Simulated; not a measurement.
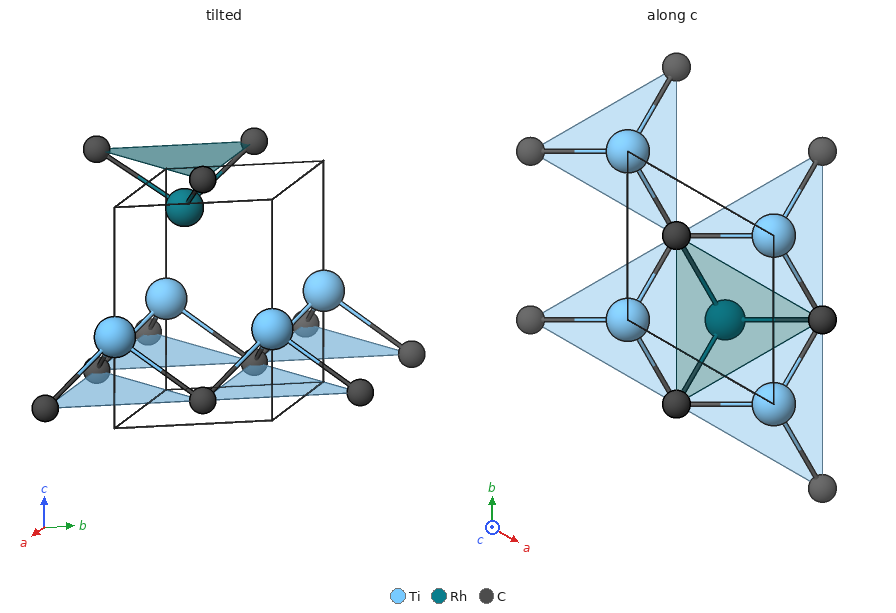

The image is a polyhedral drawing of a crystal, viewed slightly off an axis and along the c axis. Thin lines show the conventional unit cell, with boundary atoms drawn in all their periodic places. A few atoms beyond the faces are included. Cell: a = 3.11 Å, b = 3.11 Å, c = 4.42 Å, α = 90.00°, β = 90.00°, γ = 120.00°.

The model was built from a structure type filled with these elements by a generator (whether the compound takes this form wasn't checked). Earlier steps of the study, as a rule a relaxation of our own, may have changed the cell and positions, so they can lie some per cent off the listed ones. A calculation with the program used it as input.

Q: What structure is drawn here?

A: The formula is TiRhC. The space group is P3m1 (No. 156); the lattice is primitive hexagonal. Atoms per cell: 3 (1 Ti, 1 Rh, 1 C). About every Ti there are three C in a trigonal pyramidal arrangement at about 2.1 Å. Rh bonds to three C in a trigonal pyramidal arrangement at about 2.1 Å. C is coordinated by three Ti and three Rh in a distorted octahedral arrangement (about 2.1 Å to Ti, 2.1 Å to Rh). Not all metal-metal contacts are counted. The bonds build TiRhC layers parallel to (001).

Electronic-structure method: DFT PBE, scalar-relativistic, plane waves, PAW. Parameters: a plane-wave cutoff of 420 eV, 18×18×10 k-mesh, Gaussian smearing of 0.1 eV, no spin polarisation.

Q: Metal or not?

A: A metal: bands cross the Fermi level.

Q: Predict the Bader charges.

A: Ti +1.44 e; Rh -0.24 e; C -1.20 e.

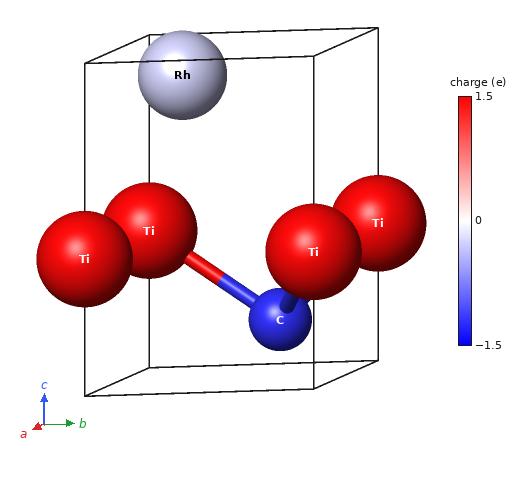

The atoms coloured by those charges. The run's cell of 3 atoms is drawn.

Q: Does this geometry sit at a stationary point of the energy?

A: Yes. The largest force is 0.01 eV/Å. The pressure is 0.0 GPa, close to zero.

Time and hardware: the PBE single point behind this (3 atoms in its input) needed 2.8 min (wall time) on one thread of Intel Xeon at 2.5 GHz (Skylake/Cascade Lake), with a peak memory of 0.62 GiB. Launch command: `dft run input.yaml --threads 1 --pin off --max-ram 2560MiB --backend cpu --events-out ev --progress --plain --runs-dir out`. The host was shared, and the program was a development build.
